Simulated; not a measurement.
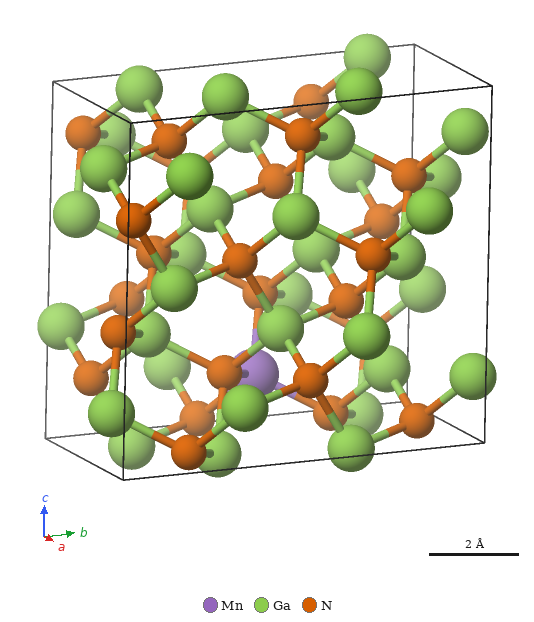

*The input geometry (ball-and-stick view of the cell of the calculation, seen slightly off an axis).*

# MnGa$_{23}$N$_{24}$: geometry relaxation (part 1 of 4)

MnGa$_{23}$N$_{24}$ (defect cell, 48 atoms in the cell), computed with DFT PBE, scalar-relativistic, plane waves, PAW, spin-polarised.

The structure derives from an entry of the Crystallography Open Database.

### What the program printed
```
Engine: dft, aarch64-unknown-linux-gnu
Pseudopotentials: kind: paw
Pseudopotential: Mn, paw, valence charge 15, recommended cutoff 420 eV (normal), Mn.paw
Pseudopotential: Ga, paw, valence charge 13, recommended cutoff 420 eV (normal), Ga.paw
Pseudopotential: N, paw, valence charge 5, recommended cutoff 420 eV (normal), N.paw
Functional definition: PBE
  parameter kappa = 0.804
  parameter beta = 0.06672455060314922
  exchange = pbe_x(kappa = kappa, mu = beta*pi^2/3)
  correlation = pbe_c(beta = beta)
Crystal: 48 atoms, lattice volume = 564.394 Å³
Basis set: ecut = 420 eV, 11057 PW (Γ), exchange–correlation on 120×120×120 points (8 copies of the dense FFT grid, shifted against one another)
Bands: 267, of which v1, the nominal top of the filled ones, is band 217 counted from 1 (216 counted from 0)
Symmetry: 3 space group operations
Space group: R3 (ITA 146), of the structure as read, at distance tolerance 8.3e-5 Å
Magnetic group: BNS 146.10 (UNI 1240), of the structure as read, at distance tolerance 8.3e-5 Å
k-points: 2 of 8 (time reversal used)
Non-local potential: Mn, projectors of the file, l = 0: 3, l = 1: 2, l = 2: 3, l = 3: 1
Non-local potential: Ga, projectors of the file, l = 0: 2, l = 1: 2, l = 2: 3, l = 3: 1
Non-local potential: N, projectors of the file, l = 0: 2, l = 1: 2, l = 2: 1
PAW form: soft (Blöchl's): semilocal exchange-correlation on the pseudo side does not see the compensation charge
PAW one-centre angular grid: Mn, 590 points (default); XC on 64 Gauss nodes
PAW one-centre angular grid: Ga, 590 points (default); XC on 64 Gauss nodes
PAW one-centre angular grid: N, 110 points (default); XC on 64 Gauss nodes
Initial density: superposition of atomic densities (chi_scale 0.1, normalization cell, long waves kept (reshape's long-wave potential 0.15 eV rms))
Starting moments: Σ|m| = 4 μB on 1 of 48 sites
Initial wavefunctions: pseudopotential atomic-orbital guess
Functional: x = pbe(κ = 0.804, μ = 0.2195149727645171), c = pbe(β = 0.06672455060314922)
SCF iter   1: F=—  HF=-100158.640457 eV  |F-HF|=—  |Δ(HF+E_count)|=         —  Δρ=5.14e-2 (↑5.14e-2 ↓4.99e-2)  dr2=5.79e1  dr2_m=1.71e-1  M=4.000 μB ∫|m|=4.185 μB  β_m=0.30  ethr=3.10e-3  ⟨swp⟩=5.5  Hψ=3487  notcnv=0  defer=9
Mixer restart at iter 1: flushing history
preconditioner: auto → Kerker (q_TF=auto, 2.611 Å⁻¹)  [metal: Δε(μ)=0.004 eV  Ē_g=16.215 eV  σ=0.010 eV  W_gap=0.23  n_scr=166 (ndim 8)  ℏωp=32.3 eV  f_vac=0.000  D(μ)=94.33/eV (n_scr^D=1604)]
spin=Collinear: Kerker preconditioning applied to the charge; magnetization (m = ρ↑ − ρ↓) channel mixes plain (no charge-response kernel on spin).
SCF iter   2: F=—  HF=-100149.267863 eV  |F-HF|=—  |Δ(HF+E_count)|=    9.37e0  Δρ=3.18e-2 (↑3.18e-2 ↓3.16e-2)  dr2=2.31e1  dr2_m=4.06e-2  M=4.000 μB ∫|m|=4.165 μB  β_m=0.52  ethr=3.10e-3  ⟨swp⟩=2.5  Hψ=1496  notcnv=0  defer=176
SCF iter   3: F=—  HF=-100144.336382 eV  |F-HF|=—  |Δ(HF+E_count)|=    4.93e0  Δρ=1.08e-2 (↑1.03e-2 ↓1.08e-2)  dr2=2.58e0  dr2_m=2.61e-2  M=4.000 μB ∫|m|=4.144 μB  β_m=0.76  ethr=3.10e-3  ⟨swp⟩=2.5  Hψ=1396  notcnv=0  defer=176
SCF iter   4: F=—  HF=-100144.015801 eV  |F-HF|=—  |Δ(HF+E_count)|=   3.21e-1  Δρ=3.90e-3 (↑3.90e-3 ↓2.40e-3)  dr2=3.06e-1  dr2_m=9.39e-3  M=4.000 μB ∫|m|=4.134 μB  β_m=0.88  ethr=5.94e-4  ⟨swp⟩=2.8  Hψ=1322  notcnv=0  defer=175
SCF iter   5: F=—  HF=-100144.109412 eV  |F-HF|=—  |Δ(HF+E_count)|=   9.36e-2  Δρ=2.31e-3 (↑2.31e-3 ↓1.83e-3)  dr2=8.73e-2  dr2_m=2.69e-3  M=4.000 μB ∫|m|=4.137 μB  β_m=0.78  ethr=7.04e-5  ⟨swp⟩=2.5  Hψ=2055  notcnv=0  defer=175
SCF iter   6: F=—  HF=-100144.089611 eV  |F-HF|=—  |Δ(HF+E_count)|=         —  Δρ=9.31e-4 (↑9.31e-4 ↓8.60e-4)  dr2=2.97e-2  dr2_m=1.18e-3  M=4.000 μB ∫|m|=4.151 μB  β_m=0.78  ethr=2.01e-5  ⟨swp⟩=2.5  Hψ=1969  notcnv=0  defer=175
Mixer restart at iter 6: flushing history
SCF iter   7: F=—  HF=-100144.089257 eV  |F-HF|=—  |Δ(HF+E_count)|=   3.53e-4  Δρ=7.99e-4 (↑7.99e-4 ↓4.44e-4)  dr2=1.62e-2  dr2_m=5.37e-4  M=4.000 μB ∫|m|=4.154 μB  β_m=0.75  ethr=6.84e-6  ⟨swp⟩=2.5  Hψ=1972  notcnv=0  defer=175
SCF iter   8: F=—  HF=-100144.088024 eV  |F-HF|=—  |Δ(HF+E_count)|=   1.23e-3  Δρ=3.22e-4 (↑3.22e-4 ↓2.77e-4)  dr2=9.90e-3  dr2_m=3.68e-5  M=4.000 μB ∫|m|=4.153 μB  β_m=0.78  ethr=3.74e-6  ⟨swp⟩=2.5  Hψ=1971  notcnv=0  defer=175
SCF iter   9: F=—  HF=-100144.086760 eV  |F-HF|=—  |Δ(HF+E_count)|=   1.26e-3  Δρ=1.39e-4 (↑1.33e-4 ↓1.39e-4)  dr2=3.75e-3  dr2_m=3.08e-6  M=4.000 μB ∫|m|=4.154 μB  β_m=0.89  ethr=2.28e-6  ⟨swp⟩=3.0  Hψ=2039  notcnv=0  defer=175
SCF iter  10: F=—  HF=-100144.086110 eV  |F-HF|=—  |Δ(HF+E_count)|=   6.50e-4  Δρ=2.45e-4 (↑2.45e-4 ↓1.39e-4)  dr2=9.69e-4  dr2_m=4.97e-5  M=4.000 μB ∫|m|=4.152 μB  β_m=0.84  ethr=8.64e-7  ⟨swp⟩=2.0  Hψ=1325  notcnv=0  defer=175
SCF iter  11: F=—  HF=-100144.086027 eV  |F-HF|=—  |Δ(HF+E_count)|=   8.34e-5  Δρ=7.89e-5 (↑5.56e-5 ↓7.89e-5)  dr2=1.50e-4  dr2_m=6.44e-6  M=4.000 μB ∫|m|=4.153 μB  β_m=0.92  ethr=2.23e-7  ⟨swp⟩=2.0  Hψ=1947  notcnv=0  defer=175
SCF iter  12: F=—  HF=-100144.086014 eV  |F-HF|=—  |Δ(HF+E_count)|=   1.24e-5  Δρ=4.50e-5 (↑4.50e-5 ↓2.62e-5)  dr2=4.26e-5  dr2_m=1.46e-6  M=4.000 μB ∫|m|=4.153 μB  β_m=0.87  ethr=3.45e-8  ⟨swp⟩=2.0  Hψ=1938  notcnv=0  defer=175
SCF iter  13: F=—  HF=-100144.086012 eV  |F-HF|=—  |Δ(HF+E_count)|=   2.22e-6  Δρ=2.51e-5 (↑2.51e-5 ↓1.71e-5)  dr2=1.39e-5  dr2_m=2.16e-7  M=4.000 μB ∫|m|=4.153 μB  β_m=0.94  ethr=9.82e-9  ⟨swp⟩=2.0  Hψ=1938  notcnv=0  defer=175
SCF iter  14: F=-100144.086008 eV  HF=-100144.086013 eV  |F-HF|=5.40e-6  |Δ(HF+E_count)|=   1.55e-6  Δρ=2.87e-5 (↑2.87e-5 ↓1.11e-5)  dr2=6.25e-6  dr2_m=7.21e-7  M=4.000 μB ∫|m|=4.153 μB  ethr=3.21e-9  ⟨swp⟩=9.5  Hψ=5067  notcnv=0
SCF 1 converged in 14 iterations: F = -100144.086008 eV  dr2 = 6.25e-6
  greatest PAW one-centre occupation: 1.001 electrons in one spin orbital (limit 2), on the Mn atom at site 0 (counted from 0), in its partial waves of l = 1
relax step   1: F+E_penalty+E_count = -100144.08600808 eV  Δ(F+E_penalty+E_count) = +0.000e0 eV  max|allowed force component| = 3.418e-1 eV/Å  Δτ_max = 0.0000 Å  (14 SCF iters, dr2 threshold 1.56e-5 eV, accepted)
Initial density: handed on by an earlier stage of this run
Starting moments: Σ|m| = 4 μB on 1 of 48 sites; this step starts from the density that it was given
Initial wavefunctions: those handed on with the density
iter 1 solved again at ethr=1.29e-6 eV; its pass at ethr=3.10e-3 eV (dr2=5.59e-3 eV) is discarded
SCF iter   1: F=—  HF=-100144.098635 eV  |F-HF|=—  |Δ(HF+E_count)|=         —  Δρ=1.07e-3 (↑1.07e-3 ↓5.14e-4)  dr2=5.69e-3  dr2_m=1.38e-3  M=4.000 μB ∫|m|=4.167 μB  β_m=0.65  ethr=1.29e-6  ⟨swp⟩=2.0  Hψ=2548  notcnv=0  defer=175
preconditioner: auto → Resta (q_TF=auto, 2.611 Å⁻¹)  ε∞=5.0  [insulator: Δε(μ)=0.047 eV  Ē_g=16.050 eV  σ=0.010 eV  W_gap=0.67  n_scr=166 (ndim 8)  ℏωp=32.3 eV  f_vac=0.010  D(μ)=44.43/eV (n_scr^D=504)  ε∞_Penn≈5.0]
spin=Collinear: Resta preconditioning applied to the charge; magnetization (m = ρ↑ − ρ↓) channel mixes plain (no charge-response kernel on spin).
SCF iter   2: F=—  HF=-100144.097655 eV  |F-HF|=—  |Δ(HF+E_count)|=   9.80e-4  Δρ=3.43e-4 (↑3.43e-4 ↓2.75e-4)  dr2=1.26e-3  dr2_m=8.84e-5  M=4.000 μB ∫|m|=4.164 μB  β_m=0.50  ethr=1.29e-6  ⟨swp⟩=2.0  Hψ=1961  notcnv=0  defer=175
SCF iter   3: F=—  HF=-100144.097651 eV  |F-HF|=—  |Δ(HF+E_count)|=   4.85e-6  Δρ=2.52e-4 (↑2.52e-4 ↓1.18e-4)  dr2=3.38e-4  dr2_m=8.86e-5  M=4.000 μB ∫|m|=4.166 μB  β_m=0.61  ethr=2.91e-7  ⟨swp⟩=2.0  Hψ=1948  notcnv=0  defer=175
SCF iter   4: F=—  HF=-100144.097761 eV  |F-HF|=—  |Δ(HF+E_count)|=   1.10e-4  Δρ=4.97e-5 (↑3.71e-5 ↓4.97e-5)  dr2=4.40e-5  dr2_m=2.13e-6  M=4.000 μB ∫|m|=4.167 μB  β_m=0.77  ethr=7.78e-8  ⟨swp⟩=2.0  Hψ=1950  notcnv=0  defer=175
SCF iter   5: F=—  HF=-100144.097784 eV  |F-HF|=—  |Δ(HF+E_count)|=   2.31e-5  Δρ=2.90e-5 (↑2.56e-5 ↓2.90e-5)  dr2=2.31e-5  dr2_m=3.93e-7  M=4.000 μB ∫|m|=4.167 μB  β_m=0.79  ethr=1.01e-8  ⟨swp⟩=2.0  Hψ=1930  notcnv=0  defer=175
SCF iter   6: F=—  HF=-100144.097785 eV  |F-HF|=—  |Δ(HF+E_count)|=   1.41e-6  Δρ=2.28e-5 (↑2.28e-5 ↓7.96e-6)  dr2=2.00e-6  dr2_m=7.28e-7  M=4.000 μB ∫|m|=4.167 μB  β_m=0.87  ethr=5.32e-9  ⟨swp⟩=2.0  Hψ=1950  notcnv=0  defer=175
SCF iter   7: F=-100144.097781 eV  HF=-100144.097786 eV  |F-HF|=5.32e-6  |Δ(HF+E_count)|=   7.52e-7  Δρ=1.76e-5 (↑1.76e-5 ↓1.30e-5)  dr2=5.63e-6  dr2_m=5.21e-8  M=4.000 μB ∫|m|=4.167 μB  ethr=4.61e-10  ⟨swp⟩=6.8  Hψ=4163  notcnv=0
SCF 2 converged in 7 iterations: F = -100144.097781 eV  dr2 = 5.63e-6
[... from here on the iterations of each SCF are left out, up to the last one ...]
relax step   2: F+E_penalty+E_count = -100144.09778052 eV  Δ(F+E_penalty+E_count) = -1.177e-2 eV  max|allowed force component| = 2.120e-1 eV/Å  Δτ_max = 0.0136 Å  (7 SCF iters, dr2 threshold 7.30e-6 eV, accepted)
[... from here on the SCF iterations and repeated set-up lines of each step are left out, up to the last step ...]
SCF 3 converged in 10 iterations: F = -100144.106184 eV  dr2 = 2.19e-6
relax step   3: F+E_penalty+E_count = -100144.10618433 eV  Δ(F+E_penalty+E_count) = -8.404e-3 eV  max|allowed force component| = 1.355e-1 eV/Å  Δτ_max = 0.0243 Å  (10 SCF iters, dr2 threshold 2.81e-6 eV, accepted)
SCF 4 converged in 7 iterations: F = -100144.109450 eV  dr2 = 4.09e-7
relax step   4: F+E_penalty+E_count = -100144.10945023 eV  Δ(F+E_penalty+E_count) = -3.266e-3 eV  max|allowed force component| = 1.521e-1 eV/Å  Δτ_max = 0.0102 Å  (7 SCF iters, dr2 threshold 7.05e-6 eV, accepted)
SCF 5 converged in 9 iterations: F = -100143.146284 eV  dr2 = 5.14e-6
relax step   5: F+E_penalty+E_count = -100143.14628401 eV  Δ(F+E_penalty+E_count) = +9.632e-1 eV  max|allowed force component| = 6.344e0 eV/Å  Δτ_max = 0.1962 Å  (9 SCF iters, dr2 threshold 9.45e-6 eV, rejected (line search))
SCF 6 converged in 12 iterations: F = -100144.110786 eV  dr2 = 2.49e-8
relax step   6: F+E_penalty+E_count = -100144.11078585 eV  Δ(F+E_penalty+E_count) = -1.336e-3 eV  max|allowed force component| = 5.482e-2 eV/Å  Δτ_max = 0.0055 Å  (12 SCF iters, accepted)
SCF 7 converged in 8 iterations: F = -100144.111282 eV  dr2 = 2.65e-8
relax step   7: F+E_penalty+E_count = -100144.11128247 eV  Δ(F+E_penalty+E_count) = -4.966e-4 eV  max|allowed force component| = 2.935e-2 eV/Å  Δτ_max = 0.0043 Å  (8 SCF iters, accepted)
SCF iter   1: F=—  HF=-100144.111440 eV  |F-HF|=—  |Δ(HF+E_count)|=         —  Δρ=1.37e-4 (↑1.37e-4 ↓1.18e-4)  dr2=1.25e-4  dr2_m=2.96e-5  M=4.000 μB ∫|m|=4.218 μB  β_m=0.65  ethr=3.26e-7  ⟨swp⟩=2.0  Hψ=2155  notcnv=0  defer=175
preconditioner: auto → Resta (q_TF=auto, 2.611 Å⁻¹)  ε∞=5.0  [insulator: Δε(μ)=0.065 eV  Ē_g=16.043 eV  σ=0.010 eV  W_gap=1.00  n_scr=166 (ndim 8)  ℏωp=32.3 eV  f_vac=0.010  D(μ)=0.00/eV (n_scr^D=0)  ε∞_Penn≈5.0]
spin=Collinear: Resta preconditioning applied to the charge; magnetization (m = ρ↑ − ρ↓) channel mixes plain (no charge-response kernel on spin).
SCF iter   2: F=—  HF=-100144.111410 eV  |F-HF|=—  |Δ(HF+E_count)|=   3.03e-5  Δρ=5.18e-5 (↑5.18e-5 ↓4.46e-5)  dr2=2.04e-5  dr2_m=4.45e-6  M=4.000 μB ∫|m|=4.217 μB  β_m=0.51  ethr=2.89e-8  ⟨swp⟩=2.0  Hψ=2096  notcnv=0  defer=175
SCF iter   3: F=—  HF=-100144.111412 eV  |F-HF|=—  |Δ(HF+E_count)|=   1.70e-6  Δρ=2.48e-5 (↑2.48e-5 ↓2.14e-5)  dr2=3.28e-6  dr2_m=1.24e-6  M=4.000 μB ∫|m|=4.217 μB  β_m=0.59  ethr=4.69e-9  ⟨swp⟩=2.0  Hψ=1936  notcnv=0  defer=175
SCF iter   4: F=—  HF=-100144.111414 eV  |F-HF|=—  |Δ(HF+E_count)|=   2.18e-6  Δρ=5.18e-6 (↑5.18e-6 ↓5.17e-6)  dr2=3.14e-7  dr2_m=2.03e-8  M=4.000 μB ∫|m|=4.217 μB  β_m=0.79  ethr=7.55e-10  ⟨swp⟩=2.0  Hψ=1936  notcnv=0  defer=175
SCF iter   5: F=—  HF=-100144.111414 eV  |F-HF|=—  |Δ(HF+E_count)|=   1.21e-7  Δρ=1.24e-6 (↑1.24e-6 ↓1.12e-6)  dr2=3.08e-8  dr2_m=9.81e-10  M=4.000 μB ∫|m|=4.217 μB  β_m=0.78  ethr=7.24e-11  ⟨swp⟩=2.0  Hψ=1936  notcnv=0  defer=175
SCF iter   6: F=-100144.111414 eV  HF=-100144.111414 eV  |F-HF|=3.37e-8  |Δ(HF+E_count)|=   3.74e-9  Δρ=1.22e-6 (↑9.87e-7 ↓1.22e-6)  dr2=3.80e-8  dr2_m=3.79e-10  M=4.000 μB ∫|m|=4.217 μB  ethr=7.09e-12  ⟨swp⟩=6.0  Hψ=3926  notcnv=0
SCF 8 converged in 6 iterations: F = -100144.111414 eV  dr2 = 3.80e-8
relax step   8: F+E_penalty+E_count = -100144.11141402 eV  Δ(F+E_penalty+E_count) = -1.316e-4 eV  max|allowed force component| = 1.925e-2 eV/Å  Δτ_max = 0.0027 Å  (6 SCF iters, accepted)
```

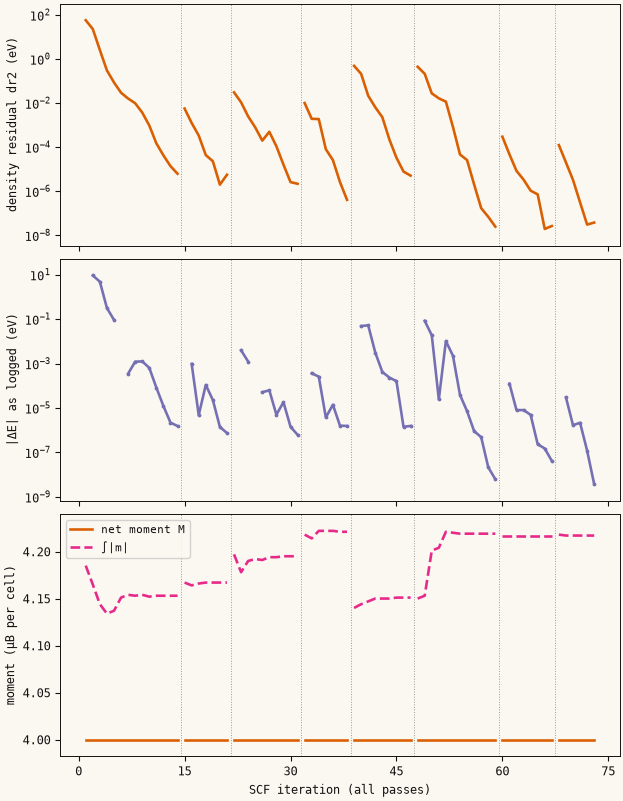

*Convergence of the self-consistent field: density residual dr2, size of the energy change and magnetic moment against the SCF iteration. The dotted lines part the SCF passes of the relaxation: geometry steps, rejected trials and re-solves on a re-selected basis.*

The 8 passes take 6 to 14 iterations each, 73 in all. The net moment stays at 4.0 μB per cell.

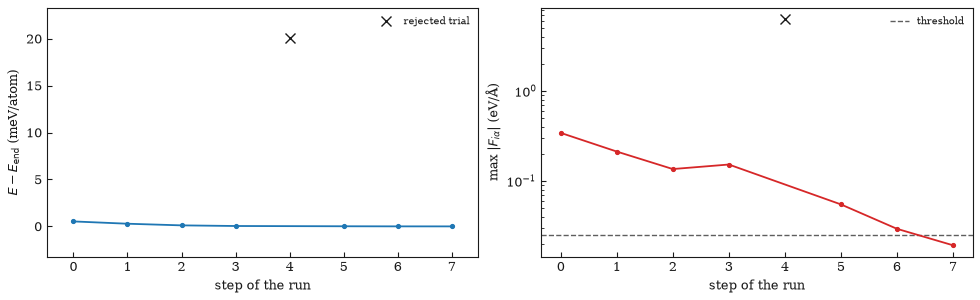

*Progress of the relaxation, step by step (the first geometry is step 0 here and step 1 in the log).*

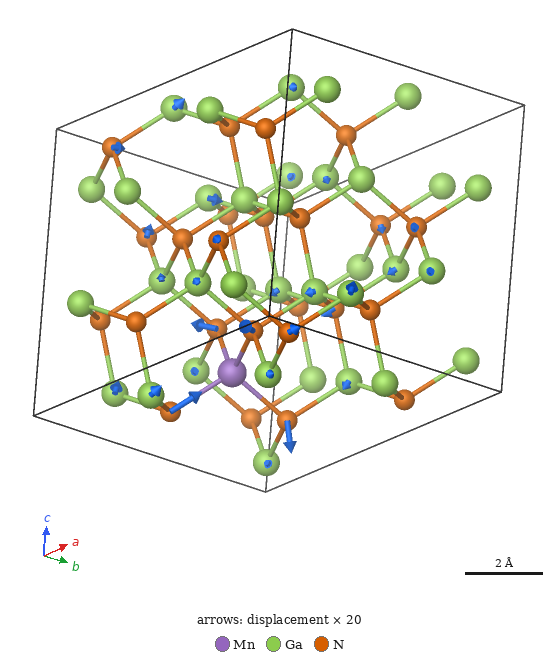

*The starting structure with the displacements as blue arrows, magnified 20 times (ball-and-stick view of the cell of the calculation, seen at an oblique angle).*

The atom that moves furthest is N26 (0.051 Å). By element the largest moves are N 0.051 Å, Ga 0.022 Å, Mn 0.003 Å. The lattice vectors keep their values. Among the contacts that change: Mn1–N26 1.975 → 1.921 Å, Mn1–N37 1.967 → 2.001 Å, Ga14–N26 1.967 → 1.994 Å, Ga11–N47 1.967 → 1.951 Å. The energy falls by 0.5 meV per atom in 7 geometry steps. Largest force component: 0.34 eV/Å at the start, 0.019 eV/Å at the end. The line search rejected the trial step at point 4 (counted from 0) and went back. (Atoms are counted from 1 in the order of the input.)

```
SCF converged after 6 iterations
Magnetization: 4.0000 μB (219.0000 up, 215.0000 down)
Absolute magnetization: 4.2199 μB (∫|ρ↑−ρ↓|, with the PAW one-centre terms)
Spin contamination: 0.0801 ħ² per cell (⟨S²⟩ above its minimum at these occupations)
Per-site moments (μB) at R_I (Å): [(2.9945548695295554, 0.7923921830187536), (0.001015063447672963, 0.8088589137182918), (0.004653795296641772, 0.804871335282838), (0.004653795296642122, 0.8048713352828384), (0.004653795296641767, 0.8048713352828384), (0.0001200087370249292, 0.8103054638077026), (0.004607906103404457, 0.8048654847330415), (0.00012000873702466209, 0.8103054638077017), (0.004607906103404378, 0.8048654847330414), (0.00012000873702498834, 0.8103054638077022), (0.004607906103404388, 0.8048654847330416), (0.0012240081648145218, 0.809009005158348), (0.0014749035222954773, 0.8113761213923134), (0.004249559271995251, 0.8094975197954806), (0.004249559271995399, 0.8094975197954802), (0.0014749035222954203, 0.8113761213923131), (0.00010838947216909932, 0.8113705441581361), (0.00010838947216896423, 0.8113705441581368), (0.00010838947216881983, 0.8113705441581369), (0.004249559271995249, 0.8094975197954802), (5.4615286015436234e-5, 0.8109484579746076), (5.461528601560297e-5, 0.8109484579746072), (0.0014749035222952882, 0.811376121392313), (5.461528601563131e-5, 0.8109484579746078), (0.0023574413017427333, 0.8123321849069625), (-0.04414651622194549, 0.7923921830187536), (0.0004920308471384621, 0.8095603608676477), (0.0004920308471379415, 0.8095603608676472), (0.0004920308471386174, 0.8095603608676476), (0.0011471911324052054, 0.8094975197954802), (-0.0002140910032265801, 0.8114238841929293), (0.0011471911324051752, 0.8094975197954802), (-0.00021409100322648038, 0.8114238841929282), (0.00114719113240551, 0.8094975197954806), (-0.00021409100322654527, 0.8114238841929282), (0.0008688747330831048, 0.8109484579746072), (0.04071518287496991, 0.8048654847330414), (0.005224971961438764, 0.8088589137182921), (0.0052249719614387265, 0.8088589137182922), (0.04071518287496997, 0.8048654847330415), (0.0004193824317692865, 0.8104818595161808), (0.0004193824317692138, 0.8104818595161805), (0.0004193824317693395, 0.8104818595161808), (0.005224971961439087, 0.8088589137182918), (0.008022640993526127, 0.809009005158348), (0.008022640993526026, 0.8090090051583481), (0.0407151828749704, 0.8048654847330416), (0.008022640993526285, 0.8090090051583485)]
Free energy (F): -100144.111414 eV
Harris-Foulkes:  -100144.111414 eV  (|F-HF|=3.37e-8)
Internal energy: -100144.111414 eV  (E = F + TS)
E sigma→0 (E₀):  -100144.111414 eV
Entropy (-TS):   -0.000000 eV (-0.000 meV/atom)
Fermi energy:    10.426952 eV
```

Cost: the PBE relaxation behind this (48 atoms in its input) took 3.9 min of wall time on 8 threads of Arm Neoverse V1, with a peak memory of 3.2 GiB. Command: `dft run input.yaml --threads 8 --pin off --max-ram 22528MiB --backend cpu --events-out ev --progress --plain --runs-dir out`. The host was shared with other jobs. The program was a development build.
